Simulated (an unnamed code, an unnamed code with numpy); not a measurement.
# BAs: band edges against volume, part 3 of 3

Aim: follow the gap, extrema and masses of BAs with volume. The cell was relaxed beforehand at this level; its volume lies 2.0 % over that of the starting entry.

unnamed code; DFT PBE, scalar-relativistic, plane waves, PAW.

So far, gap (eV): step 5 (curvature at the band edges, V/V0 1.06) 1.26; step 8 (V/V0 1.03) 1.23; step 11 (V/V0 0.97) 1.17.

## 13. Band mesh and path, band mesh 18×18×18, V/V0 0.94

File input.yaml:

```yaml
crystal:
  lattice:
    - [0.0, 2.3555561484, 2.3555561484]
    - [2.3555561484, 0.0, 2.3555561484]
    - [2.3555561484, 2.3555561484, 0.0]
  atoms:
    - { symbol: B, position: [0.0, 0.0, 0.0] }
    - { symbol: As, position: [0.75, 0.75, 0.75] }
kpoints:
  mp_grid: { grid: [10, 10, 10] }
  band_path:
    path:
      - [[0.0, 0.0, 0.0], [-0.5, -0.5, 0.0], [-0.375, -0.375, 0.25]]
      - [[-0.375, 0.0, 0.375], [0.0, 0.0, 0.0], [0.0, 0.0, 0.5], [-0.5, -0.25, 0.25], [-0.5, -0.5, 0.0]]
    npoints: 8
hamiltonian:
  xc: pbe
scf:
  occupations: { method: gaussian, width: 0.01 }
  n_extra_bands: 8
output:
  eigenvalues: true
  boltztrap: { nscf_kmesh: [18, 18, 18] }
checkpoint:
  read: start.run
  write: ck
  compress: false
  write_wavefunctions: false
  write_every: 100000
```

On the command line:

```sh
dft run input.yaml --threads 4 --pin off --max-ram 8192MiB --backend cpu --events-out ev --progress --plain --runs-dir out
```

Numbers of over 12 decimals in the logs are rounded to 6 here.

What it wrote:

```text
[...]
Crystal: 2 atoms, lattice volume = 26.140 Å³
Basis set: ecut = 420 eV, 531 PW (Γ)
Bands: 17, of which v1, the nominal top of the filled ones, is band 9 counted from 1 (8 counted from 0)
Symmetry: 24 space group operations
[...]
k-points: 47 of 1000 (time reversal used)
[...]
--- Band table (eV; the first three rows and the last of 47) ---
  k-point 0: bands = [... 5 lower, -3.9869, 11.8037, 11.8037, 11.8037, 15.1383, 15.1383, 15.1383, 17.0127, ... 4 higher]
  k-point 1: bands = [... 5 lower, -3.8163, 10.3822, 11.4878, 11.4878, 15.3648, 15.5540, 15.5540, 17.8026, ... 4 higher]
  k-point 2: bands = [... 5 lower, -3.3123, 7.9506, 10.8899, 10.8899, 15.2175, 16.2951, 16.2951, 19.3333, ... 4 higher]
  k-point 46: bands = [... 5 lower, 0.5774, 3.4947, 6.2024, 6.4626, 16.3634, 16.7934, 19.8873, 19.9592, ... 4 higher]
[key lines of the parts left out:]
SCF converged after 2 iterations
Free energy (F): -5012.059376 eV
Fermi energy:    12.374218 eV
```

It took 1.7 s on 4 threads of Arm Neoverse V2, shared host; peak memory 0.29 GiB.

## 14. Curvature at the band edges, V/V0 0.94

input.yaml, the sections that differ from step 13:

```yaml
kpoints:
  mp_grid: { grid: [10, 10, 10] }
output:
  eigenvalues: true
  eigenstates:
    kpoints:
      - [0.0, 0.400874661, 0.400874661]
      - [0.0, 0.403873848, 0.403873848]
      - [0.002999187, 0.400874661, 0.403873848]
      - [0.002999187, 0.403873848, 0.400874661]
      - [0.002120746, 0.402995407, 0.405116152]
      - [-0.002120746, 0.402995407, 0.400874661]
      - [0.002120746, 0.405116152, 0.402995407]
      - [-0.002120746, 0.400874661, 0.402995407]
      [... 98 more points cut here ...]
# crystal, hamiltonian, scf, checkpoint: as in step 13
```

What it wrote:

```text
[...]
Crystal: 2 atoms, lattice volume = 26.140 Å³
Basis set: ecut = 420 eV, 531 PW (Γ)
Bands: 17, of which v1, the nominal top of the filled ones, is band 9 counted from 1 (8 counted from 0)
Symmetry: 24 space group operations
[...]
k-points: 47 of 1000 (time reversal used)
[...]
--- Band table (eV; the first three rows and the last of 47) ---
  k-point 0: bands = [... 5 lower, -3.9869, 11.8037, 11.8037, 11.8037, 15.1383, 15.1383, 15.1383, 17.0127, ... 4 higher]
  k-point 1: bands = [... 5 lower, -3.8163, 10.3822, 11.4878, 11.4878, 15.3648, 15.5540, 15.5540, 17.8026, ... 4 higher]
  k-point 2: bands = [... 5 lower, -3.3123, 7.9506, 10.8899, 10.8899, 15.2175, 16.2951, 16.2951, 19.3333, ... 4 higher]
  k-point 46: bands = [... 5 lower, 0.5774, 3.4947, 6.2024, 6.4626, 16.3634, 16.7934, 19.8873, 19.9592, ... 4 higher]
[key lines of the parts left out:]
SCF converged after 2 iterations
Free energy (F): -5012.059376 eV
Fermi energy:    12.374218 eV
```

The job ended after 1.1 s (4 threads; peak memory 0.29 GiB; 3.8 s of CPU time).

Principal masses from central differences at 0.008 and 0.03 1/Å; none where several bands meet, where no mass tensor could be fitted or where the gap at the point is too small for a parabola. Band extrema:

```csv
band,point,k1,k2,k3,valleys in the zone,degeneracy,E - E_VBM (eV),direct gap there (eV),m1 (m_e),m2 (m_e),m3 (m_e),DOS mass of one valley (m_e),conductivity mass (m_e),non-parabolicity (1/eV)
conduction,Γ-X 0.80,0,0.4009,0.4009,6,1,1.141,5.162,0.213,0.213,1.11,0.369,0.291,-
valence,Γ,0,0,0,1,3,0,3.335,-,-,-,-,-,-
```

At V/V0 = 0.94 the gap is 1.14 eV, from Γ to Γ–X at 0.80, against 1.17 eV (Γ to Γ–X at 0.80) at 0.97.

## 15. Another volume, V/V0 0.9

The next volume of the series.

The cell differs from the one that the last finished run ended in (a 3.331 → 3.283 Å, b 3.331 → 3.283 Å, c 3.331 → 3.283 Å).

File input.yaml:

```yaml
crystal:
  lattice:
    - [0.0, 2.3216585411, 2.3216585411]
    - [2.3216585411, 0.0, 2.3216585411]
    - [2.3216585411, 2.3216585411, 0.0]
  atoms:
    - { symbol: B, position: [0.0, 0.0, 0.0] }
    - { symbol: As, position: [0.75, 0.75, 0.75] }
kpoints:
  mp_grid: { grid: [10, 10, 10] }
hamiltonian:
  xc: pbe
scf:
  occupations: { method: gaussian, width: 0.02 }
output:
  forces: true
  stress: true
  eigenvalues: true
```

What it wrote:

```text
[...]
Crystal: 2 atoms, lattice volume = 25.028 Å³
Basis set: ecut = 420 eV, 531 PW (Γ), exchange–correlation on 48×48×48 points (8 copies of the dense FFT grid, shifted against one another)
Bands: 13, of which v1, the nominal top of the filled ones, is band 9 counted from 1 (8 counted from 0)
Symmetry: 24 space group operations
[...]
k-points: 47 of 1000 (time reversal used)
[...]
--- Band table (eV; the first three rows and the last of 47) ---
  k-point 0: bands = [... 5 lower, -3.6718, 12.5381, 12.5381, 12.5381, 15.9320, 15.9320, 15.9320, 18.3176]
  k-point 1: bands = [... 5 lower, -3.4944, 11.0846, 12.2066, 12.2066, 16.2329, 16.3673, 16.3673, 19.0259]
  k-point 2: bands = [... 5 lower, -2.9696, 8.5790, 11.5833, 11.5833, 16.1661, 17.1318, 17.1318, 20.4327]
  k-point 46: bands = [... 5 lower, 1.1507, 4.0154, 6.6675, 6.9339, 17.1173, 17.6545, 20.8891, 20.9216]
[key lines of the parts left out:]
SCF converged after 6 iterations
Free energy (F): -5011.968643 eV
Fermi energy:    13.085212 eV
P = ⅓ Tr σ = 17.1773 GPa (171.773 kbar)
```

Wall time 0.48 s (4 threads); peak memory 0.29 GiB.

The run ends at a pressure of 17.18 GPa.

## 16. Bands over the whole zone, band mesh 18×18×18, V/V0 0.9

input.yaml, the sections that differ from step 15:

```yaml
kpoints:
  mp_grid: { grid: [10, 10, 10] }
  band_path:
    path:
      - [[0.0, 0.0, 0.0], [-0.5, -0.5, 0.0], [-0.375, -0.375, 0.25]]
      - [[-0.375, 0.0, 0.375], [0.0, 0.0, 0.0], [0.0, 0.0, 0.5], [-0.5, -0.25, 0.25], [-0.5, -0.5, 0.0]]
    npoints: 8
scf:
  occupations: { method: gaussian, width: 0.01 }
  n_extra_bands: 8
output:
  eigenvalues: true
  boltztrap: { nscf_kmesh: [18, 18, 18] }
checkpoint:
  read: start.run
  write: ck
  compress: false
  write_wavefunctions: false
  write_every: 100000
# crystal, hamiltonian: as in step 15
```

What it wrote:

```text
[...]
Crystal: 2 atoms, lattice volume = 25.028 Å³
Basis set: ecut = 420 eV, 531 PW (Γ)
Bands: 17, of which v1, the nominal top of the filled ones, is band 9 counted from 1 (8 counted from 0)
Symmetry: 24 space group operations
[...]
k-points: 47 of 1000 (time reversal used)
[...]
--- Band table (eV; the first three rows and the last of 47) ---
  k-point 0: bands = [... 5 lower, -3.6718, 12.5381, 12.5381, 12.5381, 15.9321, 15.9321, 15.9321, 18.3177, ... 4 higher]
  k-point 1: bands = [... 5 lower, -3.4944, 11.0846, 12.2066, 12.2066, 16.2329, 16.3673, 16.3673, 19.0260, ... 4 higher]
  k-point 2: bands = [... 5 lower, -2.9696, 8.5790, 11.5834, 11.5834, 16.1661, 17.1318, 17.1318, 20.4327, ... 4 higher]
  k-point 46: bands = [... 5 lower, 1.1507, 4.0154, 6.6675, 6.9339, 17.1173, 17.6545, 20.8891, 20.9216, ... 4 higher]
[key lines of the parts left out:]
SCF converged after 2 iterations
Free energy (F): -5011.968642 eV
Fermi energy:    13.085317 eV
```

Wall time 1.6 s (4 threads); peak memory 0.29 GiB; 5.9 s of CPU time.

The electronic bands at the labelled points (eV, zero at the Fermi level of the run; v1 is the highest filled band, c1 the lowest empty one):

```csv
point,v3,v2,v1,c1,c2,c3,c4
Γ,-0.55,-0.55,-0.55,2.85,2.85,2.85,5.23
X,-9.56,-4.99,-4.99,0.78,0.82,11.69,11.69
U,-9.12,-7.07,-4.34,1.45,5.23,9.25,9.97
jump to K,-9.12,-7.07,-4.34,1.45,5.23,9.25,9.97
Γ,-0.55,-0.55,-0.55,2.85,2.85,2.85,5.23
L,-9.97,-2.52,-2.52,2.66,4.34,4.34,8.49
W,-9.00,-6.57,-6.25,4.74,5.88,6.46,7.04
X,-9.56,-4.99,-4.99,0.78,0.82,11.69,11.69
```

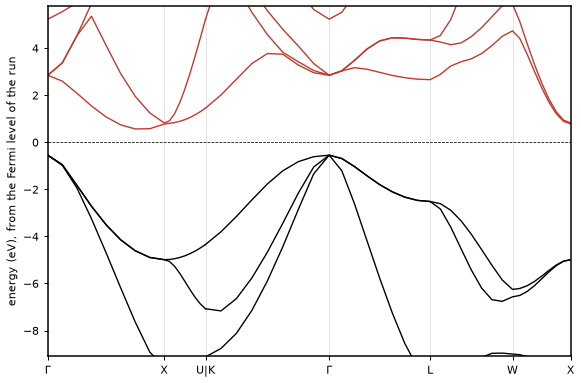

Electronic bands along the path; lines of filled and empty bands in two colours.

On this path the gap is indirect, 1.11 eV, with the valence top at Γ and the conduction bottom between Γ and X. The least direct gap is 3.39 eV.

## 17. Effective masses, V/V0 0.9

input.yaml, the sections that differ from step 16:

```yaml
kpoints:
  mp_grid: { grid: [10, 10, 10] }
output:
  eigenvalues: true
  eigenstates:
    kpoints:
      - [0.0, 0.403144362, 0.403144362]
      - [0.0, 0.40610039, 0.40610039]
      - [0.002956027, 0.403144362, 0.40610039]
      - [0.002956027, 0.40610039, 0.403144362]
      - [0.002090227, 0.40523459, 0.407324817]
      - [-0.002090227, 0.40523459, 0.403144362]
      - [0.002090227, 0.407324817, 0.40523459]
      - [-0.002090227, 0.403144362, 0.40523459]
      [... 98 more points cut here ...]
# crystal, hamiltonian, scf, checkpoint: as in step 16
```

What it wrote:

```text
[...]
Crystal: 2 atoms, lattice volume = 25.028 Å³
Basis set: ecut = 420 eV, 531 PW (Γ)
Bands: 17, of which v1, the nominal top of the filled ones, is band 9 counted from 1 (8 counted from 0)
Symmetry: 24 space group operations
[...]
k-points: 47 of 1000 (time reversal used)
[...]
--- Band table (eV; the first three rows and the last of 47) ---
  k-point 0: bands = [... 5 lower, -3.6718, 12.5381, 12.5381, 12.5381, 15.9321, 15.9321, 15.9321, 18.3177, ... 4 higher]
  k-point 1: bands = [... 5 lower, -3.4944, 11.0846, 12.2066, 12.2066, 16.2329, 16.3673, 16.3673, 19.0260, ... 4 higher]
  k-point 2: bands = [... 5 lower, -2.9696, 8.5790, 11.5834, 11.5834, 16.1661, 17.1318, 17.1318, 20.4327, ... 4 higher]
  k-point 46: bands = [... 5 lower, 1.1507, 4.0154, 6.6675, 6.9339, 17.1173, 17.6545, 20.8891, 20.9216, ... 4 higher]
[key lines of the parts left out:]
SCF converged after 2 iterations
Free energy (F): -5011.968642 eV
Fermi energy:    13.085317 eV
```

It took 1.1 s on 4 threads; peak memory 0.29 GiB; 3.8 s of CPU time.

At V/V0 = 0.9 the gap is 1.09 eV, from Γ to Γ–X at 0.81, against 1.14 eV (Γ to Γ–X at 0.80) at 0.94.

## 18. Another volume, V/V0 0.85

The next volume of the series.

The cell differs from the one that the last finished run ended in (a 3.283 → 3.221 Å, b 3.283 → 3.221 Å, c 3.283 → 3.221 Å).

File input.yaml:

```yaml
crystal:
  lattice:
    - [0.0, 2.2778431629, 2.2778431629]
    - [2.2778431629, 0.0, 2.2778431629]
    - [2.2778431629, 2.2778431629, 0.0]
  atoms:
    - { symbol: B, position: [0.0, 0.0, 0.0] }
    - { symbol: As, position: [0.75, 0.75, 0.75] }
kpoints:
  mp_grid: { grid: [10, 10, 10] }
hamiltonian:
  xc: pbe
scf:
  occupations: { method: gaussian, width: 0.02 }
output:
  forces: true
  stress: true
  eigenvalues: true
```

What it wrote:

```text
[...]
Crystal: 2 atoms, lattice volume = 23.637 Å³
Basis set: ecut = 420 eV, 459 PW (Γ), exchange–correlation on 48×48×48 points (8 copies of the dense FFT grid, shifted against one another)
Bands: 13, of which v1, the nominal top of the filled ones, is band 9 counted from 1 (8 counted from 0)
Symmetry: 24 space group operations
[...]
k-points: 47 of 1000 (time reversal used)
[...]
--- Band table (eV; the first three rows and the last of 47) ---
  k-point 0: bands = [... 5 lower, -3.2380, 13.5474, 13.5474, 13.5474, 17.0251, 17.0251, 17.0251, 20.0877]
  k-point 1: bands = [... 5 lower, -3.0516, 12.0455, 13.1945, 13.1945, 17.4119, 17.4864, 17.4864, 20.6957]
  k-point 2: bands = [... 5 lower, -2.4990, 9.4387, 12.5367, 12.5367, 17.4561, 18.2806, 18.2806, 21.9151]
  k-point 46: bands = [... 5 lower, 1.9368, 4.7341, 7.3081, 7.5819, 18.1447, 18.8282, 22.2451, 22.2547]
[key lines of the parts left out:]
SCF converged after 6 iterations
Free energy (F): -5011.767495 eV
Fermi energy:    14.062574 eV
P = ⅓ Tr σ = 29.7231 GPa (297.231 kbar)
```

It took 0.46 s on 4 threads; peak memory 0.29 GiB.

The run ends at a pressure of 29.72 GPa.

## 19. Band mesh and path, band mesh 18×18×18, V/V0 0.85

input.yaml, the sections that differ from step 18:

```yaml
kpoints:
  mp_grid: { grid: [10, 10, 10] }
  band_path:
    path:
      - [[0.0, 0.0, 0.0], [-0.5, -0.5, 0.0], [-0.375, -0.375, 0.25]]
      - [[-0.375, 0.0, 0.375], [0.0, 0.0, 0.0], [0.0, 0.0, 0.5], [-0.5, -0.25, 0.25], [-0.5, -0.5, 0.0]]
    npoints: 8
scf:
  occupations: { method: gaussian, width: 0.01 }
  n_extra_bands: 8
output:
  eigenvalues: true
  boltztrap: { nscf_kmesh: [18, 18, 18] }
checkpoint:
  read: start.run
  write: ck
  compress: false
  write_wavefunctions: false
  write_every: 100000
# crystal, hamiltonian: as in step 18
```

What it wrote:

```text
[...]
Crystal: 2 atoms, lattice volume = 23.637 Å³
Basis set: ecut = 420 eV, 459 PW (Γ)
Bands: 17, of which v1, the nominal top of the filled ones, is band 9 counted from 1 (8 counted from 0)
Symmetry: 24 space group operations
[...]
k-points: 47 of 1000 (time reversal used)
[...]
--- Band table (eV; the first three rows and the last of 47) ---
  k-point 0: bands = [... 5 lower, -3.2380, 13.5474, 13.5474, 13.5474, 17.0251, 17.0251, 17.0251, 20.0877, ... 4 higher]
  k-point 1: bands = [... 5 lower, -3.0516, 12.0455, 13.1945, 13.1945, 17.4119, 17.4864, 17.4864, 20.6957, ... 4 higher]
  k-point 2: bands = [... 5 lower, -2.4990, 9.4387, 12.5367, 12.5367, 17.4561, 18.2806, 18.2806, 21.9151, ... 4 higher]
  k-point 46: bands = [... 5 lower, 1.9368, 4.7341, 7.3081, 7.5819, 18.1447, 18.8282, 22.2451, 22.2547, ... 4 higher]
[key lines of the parts left out:]
SCF converged after 2 iterations
Free energy (F): -5011.767493 eV
Fermi energy:    14.062679 eV
```

Elapsed: 1.6 s, on 4 threads; peak memory 0.29 GiB.

The electronic bands at the labelled points (eV, zero at the Fermi level of the run; v1 is the highest filled band, c1 the lowest empty one):

```csv
point,v3,v2,v1,c1,c2,c3
Γ,-0.52,-0.52,-0.52,2.96,2.96,2.96
X,-9.87,-5.22,-5.22,0.72,0.79,12.32
U,-9.39,-7.46,-4.53,1.44,5.41,9.67
jump to K,-9.39,-7.46,-4.53,1.44,5.41,9.67
Γ,-0.52,-0.52,-0.52,2.96,2.96,2.96
L,-10.41,-2.59,-2.59,3.06,4.44,4.44
W,-9.24,-6.92,-6.59,4.77,6.25,6.62
X,-9.87,-5.22,-5.22,0.72,0.79,12.32
```

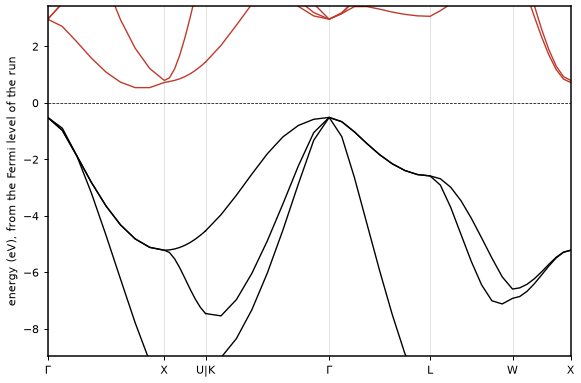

Electronic bands along the path; lines of filled and empty bands in two colours.

The path shows an indirect gap of 1.05 eV (valence top at Γ, conduction bottom between Γ and X). The least direct gap is 3.48 eV.

## 20. Curvature at the band edges, V/V0 0.85

input.yaml, the sections that differ from step 19:

```yaml
kpoints:
  mp_grid: { grid: [10, 10, 10] }
output:
  eigenvalues: true
  eigenstates:
    kpoints:
      - [0.0, 0.406451065, 0.406451065]
      - [0.0, 0.409351305, 0.409351305]
      - [0.00290024, 0.406451065, 0.409351305]
      - [0.00290024, 0.409351305, 0.406451065]
      - [0.002050779, 0.408501845, 0.410552624]
      - [-0.002050779, 0.408501845, 0.406451065]
      - [0.002050779, 0.410552624, 0.408501845]
      - [-0.002050779, 0.406451065, 0.408501845]
      [... 98 more points cut here ...]
# crystal, hamiltonian, scf, checkpoint: as in step 19
```

What it wrote:

```text
[...]
Crystal: 2 atoms, lattice volume = 23.637 Å³
Basis set: ecut = 420 eV, 459 PW (Γ)
Bands: 17, of which v1, the nominal top of the filled ones, is band 9 counted from 1 (8 counted from 0)
Symmetry: 24 space group operations
[...]
k-points: 47 of 1000 (time reversal used)
[...]
--- Band table (eV; the first three rows and the last of 47) ---
  k-point 0: bands = [... 5 lower, -3.2380, 13.5474, 13.5474, 13.5474, 17.0251, 17.0251, 17.0251, 20.0877, ... 4 higher]
  k-point 1: bands = [... 5 lower, -3.0516, 12.0455, 13.1945, 13.1945, 17.4119, 17.4864, 17.4864, 20.6957, ... 4 higher]
  k-point 2: bands = [... 5 lower, -2.4990, 9.4387, 12.5367, 12.5367, 17.4561, 18.2806, 18.2806, 21.9151, ... 4 higher]
  k-point 46: bands = [... 5 lower, 1.9368, 4.7341, 7.3081, 7.5819, 18.1447, 18.8282, 22.2451, 22.2547, ... 4 higher]
[key lines of the parts left out:]
SCF converged after 2 iterations
Free energy (F): -5011.767493 eV
Fermi energy:    14.062679 eV
```

It took 1 s on 4 threads; peak memory 0.28 GiB; 3.5 s of CPU time.

At V/V0 = 0.85 the gap is 1.03 eV, from Γ to Γ–X at 0.81, against 1.09 eV (Γ to Γ–X at 0.81) at 0.9.

## 21. The series

This step: DFT PBE, scalar-relativistic, plane waves, PAW (unnamed code with numpy post-processing).

Series, by row:

```csv
V/V0,pressure (GPa),gap (eV),VBM,CBM,electron conductivity mass (m_e),hole conductivity mass (m_e)
1.06,-6.78,1.259,Γ,Γ-X 0.79,0.298,0.335
1.03,-3.65,1.233,Γ,Γ-X 0.79,0.297,0.313
0.97,4.26,1.174,Γ,Γ-X 0.80,0.293,0.302
0.94,9.23,1.141,Γ,Γ-X 0.80,0.291,0.298
0.9,17.18,1.094,Γ,Γ-X 0.81,0.289,0.299
0.85,29.72,1.03,Γ,Γ-X 0.81,0.287,0.3
```

Table of gap by pressure:

```csv
pressure (GPa),gap (eV)
-6.8,1.26
-3.6,1.23
4.3,1.17
9.2,1.14
17.2,1.09
29.7,1.03
```

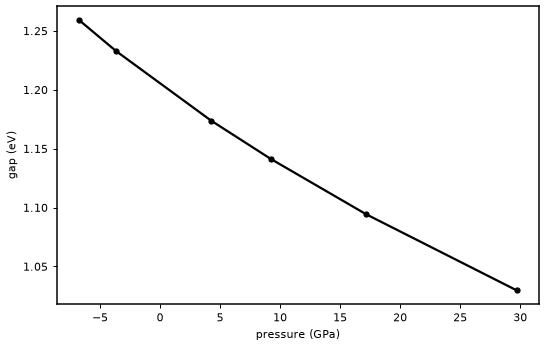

Gap, plotted against pressure.

## 22. Results

```yaml
v_v0_first_and_last: 1.06 and 0.85
pressure_gpa_first_and_last: -6.78 and 29.72
gap_ev_first_and_last: 1.259 and 1.030
cbm_first_and_last: Γ-X 0.79 and Γ-X 0.81
electron_conductivity_mass_m_e_first_and_last: 0.298 and 0.287
hole_conductivity_mass_m_e_first_and_last: 0.335 and 0.3
```

**Reading.** A parabola through the 4 points from -6.8 to 9.2 GPa with the conduction minimum at Γ–X gives a gap of 1.20 eV and a slope of -8 meV/GPa at zero pressure. The gap narrows with pressure over the whole range. A real crystal may change phase within this range. Semilocal functionals usually give gaps that are too small, and light masses that are too light along with them. Spin–orbit coupling is left out, which can shift and split bands of the heavier elements.

Calculation against experiment:

| quantity | measured | PBE |
| --- | --- | --- |
| lattice constant a (Å) | 4.7741 | 4.809 (+0.7 %) |

Measured values from arxiv:1906.04101 (2019).

How well it matches: The lattice constant a is off by +0.7 %: fair agreement. The grades are ours: good and fair within 0.7 and 1.5 % for the lattice constant a. For lattice constants the calculation has a static lattice, without zero-point motion or thermal expansion (measured at up to 100 K). As a rule both would widen the computed cell, so the excess over experiment is if anything larger than shown.

[Launcher and loader lines and one remark on files are left out of these logs.]

[Logs are printed without paths, hosts, clocks, repeated set-up lines and the standing remarks that a program may print on its own settings, such as how far it seeks lower states.]

[Hosts, paths, dates, database ids (printed as entryN), source tags and the programs' standing remarks are cut or masked in the printed files.]
